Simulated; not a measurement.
**ZnS (F-43m): Li_Zn, q = −1**

How does the lattice of ZnS (F-43m) respond to Li_Zn at charge −1, and which states lie at the filling edge? The model is a cell of 54 host atoms with 1 Zn taken out and 1 Li put in.

Calculated with an electronic-structure code; plane-wave PAW DFT, r2SCAN; relaxation and single points of a defect supercell at fixed charge in a uniform background.

**1. The starting structure**

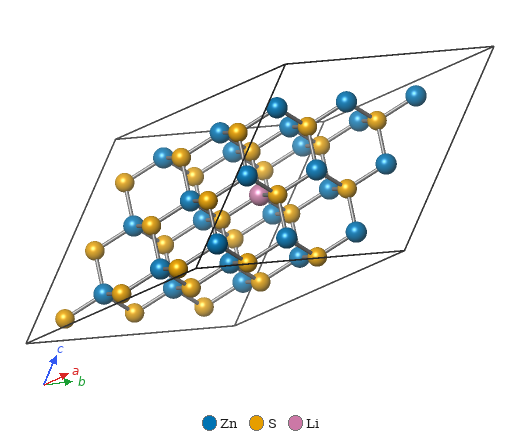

Start, viewed from a free direction; zinc blue, sulfur orange, lithium pink.

The cell holds 54 atoms: 26 Zn, 27 S and 1 Li. Cell: a = 11.435 Å, b = 11.435 Å, c = 11.435 Å, α = 60.0°, β = 60.0°, γ = 60.0°. It derives from ZnS (space group F-43m). Nearest the centre at fractional (0.667, 0.333, 0.667): Li47 at 0.00 Å, S22 at 2.33 Å, S40 at 2.33 Å, S24 at 2.33 Å, S28 at 2.33 Å, Zn11 at 3.81 Å, Zn51 at 3.81 Å, Zn43 at 3.81 Å. The cell carries charge −1.

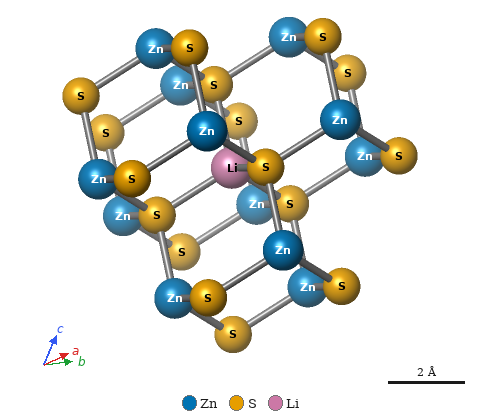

The atoms within 5 Å of the centre.

Screening for the image-charge correction: ε∞ = 6.09, ε0 = 9.21, computed on the host (DFPT, PBEsol, on the r2SCAN cell), and a cell off the functional's own equilibrium shifts the ionic part.

The cell's shortest repeat is 11.4 Å.

**2. Relaxation, r2SCAN**

Random displacements of about 0.05 Å break the site symmetry at the start, so that the relaxation can reach a distorted minimum if there is one. Forces are taken at one point at (¼, ¼, ¼). The cell holds 1 electron more than the neutral one, with a uniform background that keeps it neutral on the whole.

Input file qm1.relax/input.yaml:

```yaml
crystal:
  lattice:
    - [0.0, 8.08548368, 8.08548368]
    - [8.08548368, 0.0, 8.08548368]
    - [8.08548368, 8.08548368, 0.0]
  atoms:
    - { symbol: Zn, position: [0.0, 0.0, 0.0] }
    - { symbol: S, position: [0.25, 0.25, 0.25] }
    - { symbol: Zn, position: [0.0, 0.0, 0.33333333] }
    - { symbol: S, position: [0.25, 0.25, 0.58333333] }
    - { symbol: Zn, position: [0.0, 0.0, 0.66666667] }
    - { symbol: S, position: [0.25, 0.25, 0.91666667] }
    - { symbol: Zn, position: [0.0, 0.33333333, 0.0] }
    - { symbol: S, position: [0.25, 0.58333333, 0.25] }
    - { symbol: Zn, position: [0.0, 0.33333333, 0.33333333] }
    - { symbol: S, position: [0.25, 0.58333333, 0.58333333] }
    - { symbol: Zn, position: [0.0, 0.33333333, 0.66666667] }
    - { symbol: S, position: [0.25, 0.58333333, 0.91666667] }
    - { symbol: Zn, position: [0.0, 0.66666667, 0.0] }
    - { symbol: S, position: [0.25, 0.91666667, 0.25] }
    - { symbol: Zn, position: [0.0, 0.66666667, 0.33333333] }
    - { symbol: S, position: [0.25, 0.91666667, 0.58333333] }
    - { symbol: Zn, position: [0.0, 0.66666667, 0.66666667] }
    - { symbol: S, position: [0.25, 0.91666667, 0.91666667] }
    - { symbol: Zn, position: [0.33333333, 0.0, 0.0] }
    - { symbol: S, position: [0.58333333, 0.25, 0.25] }
    - { symbol: Zn, position: [0.33333333, 0.0, 0.33333333] }
    - { symbol: S, position: [0.58333333, 0.25, 0.58333333] }
    - { symbol: Zn, position: [0.33333333, 0.0, 0.66666667] }
    - { symbol: S, position: [0.58333333, 0.25, 0.91666667] }
    - { symbol: Zn, position: [0.33333333, 0.33333333, 0.0] }
    - { symbol: S, position: [0.58333333, 0.58333333, 0.25] }
    - { symbol: Zn, position: [0.33333333, 0.33333333, 0.33333333] }
    - { symbol: S, position: [0.58333333, 0.58333333, 0.58333333] }
    - { symbol: Zn, position: [0.33333333, 0.33333333, 0.66666667] }
    - { symbol: S, position: [0.58333333, 0.58333333, 0.91666667] }
    - { symbol: Zn, position: [0.33333333, 0.66666667, 0.0] }
    - { symbol: S, position: [0.58333333, 0.91666667, 0.25] }
    - { symbol: Zn, position: [0.33333333, 0.66666667, 0.33333333] }
    - { symbol: S, position: [0.58333333, 0.91666667, 0.58333333] }
    - { symbol: Zn, position: [0.33333333, 0.66666667, 0.66666667] }
    - { symbol: S, position: [0.58333333, 0.91666667, 0.91666667] }
    - { symbol: Zn, position: [0.66666667, 0.0, 0.0] }
    - { symbol: S, position: [0.91666667, 0.25, 0.25] }
    - { symbol: Zn, position: [0.66666667, 0.0, 0.33333333] }
    - { symbol: S, position: [0.91666667, 0.25, 0.58333333] }
    - { symbol: Zn, position: [0.66666667, 0.0, 0.66666667] }
    - { symbol: S, position: [0.91666667, 0.25, 0.91666667] }
    - { symbol: Zn, position: [0.66666667, 0.33333333, 0.0] }
    - { symbol: S, position: [0.91666667, 0.58333333, 0.25] }
    - { symbol: Zn, position: [0.66666667, 0.33333333, 0.33333333] }
    - { symbol: S, position: [0.91666667, 0.58333333, 0.58333333] }
    - { symbol: Li, position: [0.66666667, 0.33333333, 0.66666667] }
    - { symbol: S, position: [0.91666667, 0.58333333, 0.91666667] }
    - { symbol: Zn, position: [0.66666667, 0.66666667, 0.0] }
    - { symbol: S, position: [0.91666667, 0.91666667, 0.25] }
    - { symbol: Zn, position: [0.66666667, 0.66666667, 0.33333333] }
    - { symbol: S, position: [0.91666667, 0.91666667, 0.58333333] }
    - { symbol: Zn, position: [0.66666667, 0.66666667, 0.66666667] }
    - { symbol: S, position: [0.91666667, 0.91666667, 0.91666667] }
  host:
    repeats: [3, 3, 3]
    atoms:
      - { symbol: Zn, position: [0.0, 0.0, 0.0] }
      - { symbol: S, position: [0.75, 0.75, 0.75] }
total_charge: -1
basis:
  ecutwfc: 500
  xc_grid: 2
hamiltonian:
  xc: r2scan
  pseudopotentials: { kind: paw, paw: { folder: soft_1 } }
kpoints:
  mp_grid: { grid: [1, 1, 1], shift: [0.25, 0.25, 0.25] }
scf:
  occupations: { method: fixed }
  max_iter: 60
output:
  forces: true
  charged_corrections:
    epsilon: 6.09
    static_epsilon: 9.21
    defect_position: [0.666667, 0.333333, 0.666667]
relax:
  f_tol: 0.02
  max_steps: 80
  random_displacement: { amplitude: 0.05, seed: 5758 }
checkpoint:
  write: "../qm1.relax.run"
  compress: false
  write_wavefunctions: true
  write_every: 100000
```

The run is started by

```
$ dft run input.yaml --threads 4 --pin off --max-ram 15073MiB --backend cpu --events-out ev --progress --plain --runs-dir out
```

Numbers of over 12 decimals in the logs are rounded to 6 here.

The log of the run:

```text
[... repeated set-up lines and file paths are left out, and long positions are rounded to six places ...]
Engine: dft, aarch64-unknown-linux-gnu
Pseudopotentials: kind: paw
Pseudopotential: Zn, paw, valence charge 12, recommended cutoff 500 eV (meta_gga), soft_1/Zn.paw
Pseudopotential: S, paw, valence charge 6, recommended cutoff 500 eV (meta_gga), soft_1/S.paw
Pseudopotential: Li, paw, valence charge 3, recommended cutoff 500 eV (meta_gga), soft_1/Li.paw
Functional definition: r2SCAN
  parameter k0 = 0.174
  parameter k1 = 0.065
  parameter a1 = 4.9479
  exchange = r2scan_x(k0 = k0, k1 = k1, a1 = a1)
  correlation = r2scan_c
Crystal: 54 atoms, lattice volume = 1057.178 Å³
Basis set: ecut = 500 eV, 26813 PW (Γ), exchange–correlation on 180×180×180 points (8 copies of the dense FFT grid, shifted against one another)
Bands: 293, of which v1, the nominal top of the filled ones, is band 239 counted from 1 (238 counted from 0)
Symmetry: 1 space group operations
k-points: 1
Non-local potential: Zn, projectors of the file, l = 0: 2, l = 1: 2, l = 2: 3, l = 3: 1
Non-local potential: S, projectors of the file, l = 0: 2, l = 1: 2, l = 2: 1
Non-local potential: Li, projectors of the file, l = 0: 3, l = 1: 2, l = 2: 1
PAW form: soft (Blöchl's): semilocal exchange-correlation on the pseudo side does not see the compensation charge
PAW frozen core: Zn, regenerated for the run's functional (the file was generated under x = pbe(κ = 0.804, μ = 0.219515), c = pbe(β = 0.066725))
PAW frozen core: S, regenerated for the run's functional (the file was generated under x = pbe(κ = 0.804, μ = 0.219515), c = pbe(β = 0.066725))
PAW one-centre angular grid: Zn, 590 points (default); XC on 160 Gauss nodes
PAW one-centre angular grid: S, 302 points (default); XC on 160 Gauss nodes
PAW one-centre angular grid: Li, 302 points (default); XC on 295 of its mesh's 2161 points in the sphere
Initial density: superposition of atomic densities (chi_scale 0.1, normalization cell, long waves kept (reshape's long-wave potential 0.06 eV rms))
Initial wavefunctions: pseudopotential atomic-orbital guess
Functional: x = r2scan, c = r2scan; τ floored in thin density (d = 2e-4 eV/Å³)
SCF iter   1: F=—  HF=-111174.390314 eV  |F-HF|=—  |Δ(HF+E_count)|=         —  Δρ=4.71e-2  dr2=1.54e1  dr2_τ=4.66e-1  ethr=3.10e-3  ⟨swp⟩=5.0  Hψ=1073  notcnv=0  defer=48
preconditioner: auto → Resta (q_TF=auto, 2.390 Å⁻¹)  ε∞=5.4  [insulator: Δε(μ)=3.288 eV  Ē_g=11.834 eV  n_scr=258 (ndim 8)  ℏωp=24.9 eV  f_vac=0.000  ε∞_Penn≈5.4]
SCF iter   2: F=—  HF=-111173.344984 eV  |F-HF|=—  |Δ(HF+E_count)|=    1.05e0  Δρ=1.90e-2  dr2=3.78e0  dr2_τ=3.71e-2  ethr=3.10e-3  ⟨swp⟩=2.0  Hψ=534  notcnv=0  defer=51
SCF iter   3: F=—  HF=-111173.539291 eV  |F-HF|=—  |Δ(HF+E_count)|=   1.94e-1  Δρ=1.31e-2  dr2=1.19e0  dr2_τ=1.40e-2  ethr=7.91e-4  ⟨swp⟩=3.0  Hψ=457  notcnv=0  defer=52
SCF iter   4: F=—  HF=-111173.314333 eV  |F-HF|=—  |Δ(HF+E_count)|=   2.25e-1  Δρ=3.24e-3  dr2=9.02e-2  dr2_τ=1.21e-3  ethr=2.49e-4  ⟨swp⟩=2.0  Hψ=534  notcnv=0  defer=52
SCF iter   5: F=—  HF=-111173.326843 eV  |F-HF|=—  |Δ(HF+E_count)|=   1.25e-2  Δρ=5.29e-4  dr2=3.90e-3  dr2_τ=3.33e-4  ethr=1.89e-5  ⟨swp⟩=4.0  Hψ=486  notcnv=0  defer=52
SCF iter   6: F=—  HF=-111173.328486 eV  |F-HF|=—  |Δ(HF+E_count)|=   1.64e-3  Δρ=3.58e-4  dr2=9.77e-4  dr2_τ=1.07e-5  ethr=8.15e-7  ⟨swp⟩=2.0  Hψ=534  notcnv=0  defer=52
SCF iter   7: F=—  HF=-111173.328576 eV  |F-HF|=—  |Δ(HF+E_count)|=   8.97e-5  Δρ=2.57e-4  dr2=4.44e-4  dr2_τ=4.33e-6  ethr=2.04e-7  ⟨swp⟩=2.0  Hψ=454  notcnv=0  defer=52
SCF iter   8: F=—  HF=-111173.328464 eV  |F-HF|=—  |Δ(HF+E_count)|=   1.12e-4  Δρ=9.62e-5  dr2=7.22e-5  dr2_τ=7.79e-7  ethr=9.30e-8  ⟨swp⟩=2.0  Hψ=373  notcnv=0  defer=52
SCF iter   9: F=-111173.328449 eV  HF=-111173.328454 eV  |F-HF|=4.92e-6  |Δ(HF+E_count)|=   1.05e-5  Δρ=2.98e-5  dr2=6.36e-6  dr2_τ=5.40e-8  ethr=2.09e-9  ⟨swp⟩=4.0  Hψ=1237  notcnv=0
SCF 1 converged in 9 iterations: F = -111173.328449 eV  dr2 = 6.36e-6
  greatest PAW one-centre occupation: 0.999 electrons in one spin orbital (limit 2), on the Li atom at site 46 (counted from 0), in its partial waves of l = 0
relax step   1: F+E_penalty+E_count = -111173.32844866 eV  Δ(F+E_penalty+E_count) = +0.000e0 eV  max|allowed force component| = 7.582e-1 eV/Å  Δτ_max = 0.0000 Å  (9 SCF iters, dr2 threshold 1.00e-5 eV, accepted)
[... the SCF cycles and remarks between the steps are left out from here to the last step ...]
relax step   2: F+E_penalty+E_count = -111173.85716527 eV  Δ(F+E_penalty+E_count) = -5.287e-1 eV  max|allowed force component| = 4.017e-1 eV/Å  Δτ_max = 0.0574 Å  (6 SCF iters, dr2 threshold 3.59e-5 eV, accepted)
relax step   3: F+E_penalty+E_count = -111174.03819247 eV  Δ(F+E_penalty+E_count) = -1.810e-1 eV  max|allowed force component| = 3.473e-2 eV/Å  Δτ_max = 0.0523 Å  (6 SCF iters, dr2 threshold 1.01e-5 eV, accepted)
SCF iter   1: F=—  HF=-111174.036438 eV  |F-HF|=—  |Δ(HF+E_count)|=         —  Δρ=3.65e-4  dr2=9.38e-4  dr2_τ=3.45e-3  ethr=5.36e-6  ⟨swp⟩=5.0  Hψ=702  notcnv=0  defer=52
SCF iter   2: F=—  HF=-111174.039144 eV  |F-HF|=—  |Δ(HF+E_count)|=   2.71e-3  Δρ=2.04e-4  dr2=2.35e-4  dr2_τ=7.93e-6  ethr=1.96e-7  ⟨swp⟩=3.0  Hψ=565  notcnv=0  defer=52
SCF iter   3: F=—  HF=-111174.039235 eV  |F-HF|=—  |Δ(HF+E_count)|=   9.11e-5  Δρ=6.07e-5  dr2=2.68e-5  dr2_τ=1.17e-6  ethr=4.91e-8  ⟨swp⟩=2.0  Hψ=487  notcnv=0  defer=52
SCF iter   4: F=—  HF=-111174.039870 eV  |F-HF|=—  |Δ(HF+E_count)|=   6.35e-4  Δρ=3.38e-5  dr2=7.72e-6  dr2_τ=9.56e-8  ethr=5.61e-9  ⟨swp⟩=2.0  Hψ=487  notcnv=0  defer=47
SCF iter   5: F=—  HF=-111174.039867 eV  |F-HF|=—  |Δ(HF+E_count)|=   2.90e-6  Δρ=8.89e-6  dr2=1.20e-6  dr2_τ=1.59e-8  ethr=1.61e-9  ⟨swp⟩=2.0  Hψ=459  notcnv=0  defer=47
SCF iter   6: F=-111174.039868 eV  HF=-111174.039868 eV  |F-HF|=2.04e-8  |Δ(HF+E_count)|=   2.23e-7  Δρ=2.51e-6  dr2=8.87e-8  dr2_τ=1.85e-9  ethr=2.09e-11  ⟨swp⟩=4.0  Hψ=1279  notcnv=0
SCF 4 converged in 6 iterations: F = -111174.039868 eV  dr2 = 8.87e-8
relax step   4: F+E_penalty+E_count = -111174.03986753 eV  Δ(F+E_penalty+E_count) = -1.675e-3 eV  max|allowed force component| = 1.421e-2 eV/Å  Δτ_max = 0.0181 Å  (6 SCF iters, accepted)
NSCF: frozen V_eff on 1 k-points
the band table was solved once a step of the walk had ended and its energy, with any forces and stress, was formed, with the checks that follow a solve (1298 applications of the Hamiltonian). They found nothing against the state; [...]
iter 1 solved again at ethr=1.86e-11 eV; its pass at ethr=3.10e-3 eV (dr2=8.88e-8 eV) is discarded
SCF iter   1: F=—  HF=-111174.039868 eV  |F-HF|=—  |Δ(HF+E_count)|=         —  Δρ=2.51e-6  dr2=8.86e-8  dr2_τ=1.85e-9  ethr=1.86e-11  ⟨swp⟩=1.0  Hψ=813  notcnv=0
SCF iter   2: F=-111174.039868 eV  HF=-111174.039868 eV  |F-HF|=9.65e-9  |Δ(HF+E_count)|=   2.09e-8  Δρ=1.60e-6  dr2=4.41e-8  dr2_τ=4.72e-10  ethr=1.85e-11  ⟨swp⟩=3.0  Hψ=769  notcnv=0
SCF 5 converged in 2 iterations: F = -111174.039868 eV  dr2 = 4.41e-8
NSCF: frozen V_eff on 1 k-points
the band table was solved once a step of the walk had ended and its energy, with any forces and stress, was formed, with the checks that follow a solve (893 applications of the Hamiltonian). They found nothing against the state; [...]
SCF converged after 2 iterations
Free energy (F): -111174.039868 eV
Harris-Foulkes:  -111174.039868 eV  (|F-HF|=9.65e-9)
Internal energy: -111174.039868 eV  (E = F + TS)
E sigma→0 (E₀):  -111174.039868 eV
Fermi energy:    5.446376 eV
--- Per-component energies (eV) ---
  E_band       = -173.302334
  E_kinetic    = 6693.960153
  E_local      = -59918.845302  (includes V_loc(G=0)·N_el)
  E_nonlocal   = 22401.982728
  E_hartree    = 22941.478309
  E_xc         = -4107.451124
  E_vxc        = -3770.596231  (∫ρ·V_xc dr)
  E_paw        = -66514.154575  (= ΣΔE_a)
  E_vpaw       = -11645.749467  (= ΣTr[D̂ρ^β])
  E_aug_tail   = 0.001918  (compensation charges beyond the density's cutoff)
  E_vtau       = 182.985938  (kinetic-family band-sum trace: ∫τ·v_τ [+ j·A + Jᵃ·Aᵃ] dr)
  E_ewald      = -32663.300234
  E_core_change = -7.711740  (= ΣΔE_core)
  E_smearing   = -0.000000  (= −TS)
  E_closure    = 0.000000  (closes the sum)
  E_deformation_potential = -11.848052  (in the stress; not in F)
  Σ components = -111174.039868   (vs F -111174.039868, Δ=0.00e0)
--- Forces (eV/Å), atoms counted from 1 ---
  atom   1  Zn    -0.00342052     0.00053487    -0.00326042
  atom   2  S     -0.00121418     0.00206423     0.00262676
  [... 8 atoms left out ...]
  atom  11  Zn     0.01058019     0.00738853    -0.00417894
  [... 10 atoms left out ...]
  atom  22  S     -0.00029132     0.00048626    -0.00003880
  [... 1 atom left out ...]
  atom  24  S     -0.00273298    -0.00135495     0.00578742
  atom  25  Zn     0.00133208    -0.00291136    -0.00527153
  [... 2 atoms left out ...]
  atom  28  S     -0.00943974     0.00352687     0.00456245
  [... 6 atoms left out ...]
  atom  35  Zn     0.00232717    -0.00492699    -0.01294052
  [... 4 atoms left out ...]
  atom  40  S     -0.00333888     0.00132142     0.00179592
  [... 2 atoms left out ...]
  atom  43  Zn     0.00509548    -0.00047303    -0.00346711
  [... 3 atoms left out ...]
  atom  47  Li     0.01373819     0.01039046     0.01010905
  [... 5 atoms left out ...]
  atom  53  Zn     0.00165179     0.00580937     0.00143241
  [... 1 atom left out ...]
  max |Σ_I F_I| component: 5.72e-4 eV/Å
--- Charged-cell corrections in eV (Makov–Payne, q = -1.000 e, ε = 9.210) ---
  F (periodic)     = -111174.039868  (uncorrected; the corrections below are reported, never added to it)
  E_corr1          = +0.221642  (monopole, q²α_M/2εL)
  F Makov-Payne    = -111173.818225  (F + E_corr1; no measured alignment; for a localised charge, not one spread in a band: unchecked)
  no potential alignment in this run, which stands beside a crystal: run the host's input off dft write-host-input, and read the two finished runs by dft place-levels (neither reads a slab, a wire or a sheet, whose cell leaves a vacuum)
--- Band table (eV) ---
  k-point 0: bands = ["-39.6730", "-8.1856", "-7.8029", "-7.6111", [... 285 left out ...] "12.7626", "12.7635", "12.8700", "12.8724"]
--- Relaxed structure (4 steps of the walk, 4 accepted, 0 SCFs on fresh bases) ---
  F+E_penalty+E_count = -111174.03986753 eV   max|allowed force component| = 1.421e-2 eV/Å
  atoms:
    - { symbol: Zn, position: [-0.001172, 0.000159, -0.000509] }
    - { symbol: S, position: [0.249729, 0.250057, 0.250382] }
    [... 8 atoms left out ...]
    - { symbol: Zn, position: [-0.000411, 0.330749, 0.664415] }
    [... 10 atoms left out ...]
    - { symbol: S, position: [0.582788, 0.249495, 0.583611] }
    [... 1 atom left out ...]
    - { symbol: S, position: [0.581791, 0.248428, 0.920133] }
    - { symbol: Zn, position: [0.336709, 0.330983, 1.7696034996239618e-6] }
    [... 2 atoms left out ...]
    - { symbol: S, position: [0.581815, 0.586024, 0.582427] }
    [... 6 atoms left out ...]
    - { symbol: Zn, position: [0.336858, 0.666193, 0.664695] }
    [... 4 atoms left out ...]
    - { symbol: S, position: [0.919266, 0.248316, 0.582552] }
    [... 2 atoms left out ...]
    - { symbol: Zn, position: [0.664342, 0.330794, -7.828881822741218e-5] }
    [... 3 atoms left out ...]
    - { symbol: Li, position: [0.666981, 0.333617, 0.667704] }
    [... 5 atoms left out ...]
    - { symbol: Zn, position: [0.664073, 0.666185, 0.664650] }
    [... 1 atom left out ...]
```

The job ended after 1.8 min (4 threads of Arm Neoverse V2, shared host; peak memory 2.8 GiB; 7.1 min of CPU time).

The steps of the relaxation:

| step | energy less that of the first step (eV) | largest force component (eV/Å) |
| --- | --- | --- |
| 1 | 0.0000 | 0.7582 |
| 2 | -0.5287 | 0.4017 |
| 3 | -0.7097 | 0.0347 |
| 4 | -0.7114 | 0.0142 |

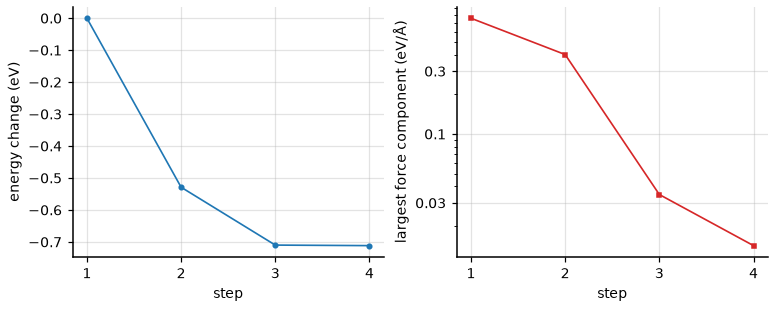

Energy and largest force along the relaxation.

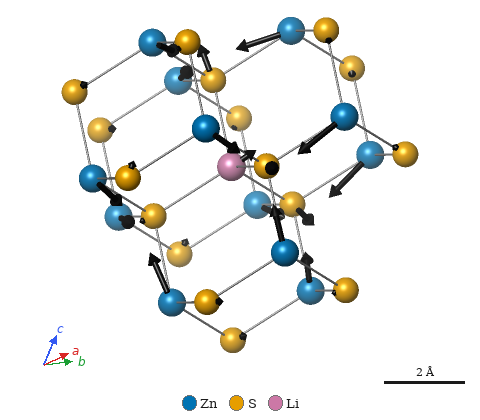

Displacements in the relaxation from the typed sites near the centre, exaggerated, the mean shift taken out; the longest in the cell stands for 0.05 Å.

The atoms that moved most (Å, from the sites as typed, ahead of the random displacement, the mean shift of all atoms taken out):

| atom | dx | dy | dz | length |
| --- | --- | --- | --- | --- |
| Zn11 | -0.039 | -0.022 | -0.019 | 0.049 |
| Zn53 | -0.020 | -0.038 | -0.020 | 0.048 |
| Zn43 | -0.021 | -0.020 | -0.035 | 0.045 |
| Zn45 | 0.021 | 0.022 | -0.032 | 0.044 |
| Zn41 | 0.023 | -0.029 | 0.020 | 0.042 |
| Zn29 | -0.030 | 0.019 | 0.020 | 0.041 |
| Zn35 | -0.020 | 0.012 | 0.029 | 0.037 |
| Zn9 | 0.013 | 0.028 | -0.020 | 0.037 |

The largest force component ends at 0.0142 eV/Å, within the tolerance of 0.02 eV/Å. The energy fell by 0.71 eV, counted from the randomly displaced start.

Neighbours of Li47 at the end:

| atom | distance (Å) |
| --- | --- |
| S40 | 2.356 |
| S22 | 2.357 |
| S28 | 2.357 |
| S24 | 2.357 |
| Zn43 | 3.768 |
| Zn11 | 3.768 |
| Zn53 | 3.769 |
| Zn25 | 3.788 |
| Zn37 | 3.789 |
| Zn35 | 3.789 |
| Zn9 | 3.789 |
| Zn51 | 3.791 |
| Zn5 | 3.791 |
| Zn41 | 3.796 |
| Zn45 | 3.796 |
| Zn29 | 3.798 |

[end of part 1 of 2]

[Logs are printed without paths, hosts, clocks, repeated set-up lines and the standing remarks that a program may print on its own settings, such as how far it seeks lower states.]

[Hosts, paths, dates, database ids (printed as entryN), source tags and the programs' standing remarks are cut or masked in the printed files.]

[A defect's name tells the site on which it was built; relaxed atoms can leave that site.]

[For some hosts the program warned that the k-mesh of the response run may be too coarse for force constants and the static dielectric constant; such warnings are not shown here.]
